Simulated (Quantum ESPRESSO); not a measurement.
## TiBr2: energy over the lowest, no spin polarisation against volume, fitted and tested on a withheld row

The database entry behind the starting cell has ideal inner coordinates that were not refined, so it need not match the best structure at ambient conditions.

System: TiBr2, 1 Ti and 2 Br in the cell, space group P-3m1. From the study “How volume moves the moments of TiBr2”.

Method: PBE; plane waves with GBRV 1.5 PBE potentials (Quantum ESPRESSO 7.5). Settings shared by all rows: cutoff 544.23 eV, 8×8×4 k-mesh, fermi-dirac occupations, smearing width 0.1 eV. Only a parallel start was run beside the spinless one, so opposed or spiral orders, which may lie lower, are not probed. No Hubbard term acts here. In such compounds local and semilocal functionals without one often delocalise the d electrons, and can shrink or lose moments and miss the size, sign and order of the couplings.

The table, with one value held back:

```csv
volume (factor),"energy over the lowest, no spin polarisation (meV an atom)"
0.94,39.83
0.97,?
1,30.94
1.03,37.78
1.06,50.56
1.1,75.21
```

Q: Fit the rows given and predict the energy over the lowest, no spin polarisation at volume = 0.97 factor.

**Law.** Energy against volume follows the Birch–Murnaghan form, which is a polynomial in the Eulerian strain: second order (which fixes B′ at 4), a parabola in t = (V/1.03)^(−2/3) − 1. In symbols, E = c0 + c1 t + c2 t², with energy over the lowest, no spin polarisation in meV an atom.

**Fit.** Least squares on 5 rows gives c0 = 37.7469, c1 = -506.858 and c2 = 8583.84.

```csv
volume (factor),t,computed,fit,computed − fit
0.94,0.062852,39.83,39.799,0.031
1,0.019901,30.94,31.059,-0.119
1.03,0,37.78,37.747,0.033
1.06,-0.018958,50.56,50.441,0.119
1.1,-0.042887,75.21,75.273,-0.063
```

The slope vanishes at t = 0.02952, so the minimum lies at V = 1.03 × (1 + t)^(−3/2) = 0.986. That is the minimum of this magnetic state alone.

Shape and fractional positions are held, so this modulus can lie above that of a cell free to relax.

**Prediction.** At volume = 0.97 factor, t = 0.040823, so the law predicts 31.361 meV an atom. The computed value is 31.18 meV an atom, 0.181 below the prediction. The row lies between fitted rows, so this is an interpolation. The miss is 2.2 times the rms residual of the fit, 0.083.

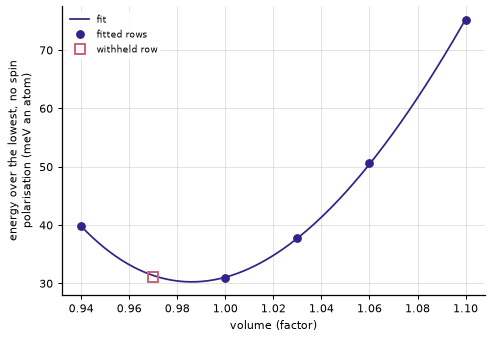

The rows, the fitted law and the withheld row.

Wall times in the study that this comes from, which may hold more runs than are used here (Quantum ESPRESSO's pw.x, SCF, TiBr2, 3 atoms, k-mesh 8×8×4, cutoff 544.2 eV), all on 2 MPI ranks of Intel Xeon 6975P-C (Granite Rapids), shared host:

| level | runs | wall time |
| --- | --- | --- |
| PBE, spin-polarised | 6 | 29 to 49 s each |
| PBE | 6 | 12 to 15 s each |

[Logs and program files are shortened in this print: banners, set-up blocks, solver, clock and traceback lines can be left out without a mark of their own.]

[Logs are printed without paths, hosts, clocks, repeated set-up lines and the standing remarks that a program may print on its own settings, such as how far it seeks lower states.]

[Hosts, paths, dates, database ids (printed as entryN), source tags and the programs' standing remarks are cut or masked in the printed files.]

[Where a cell is said to come from a database of computed structures, the database is the Materials Project.]
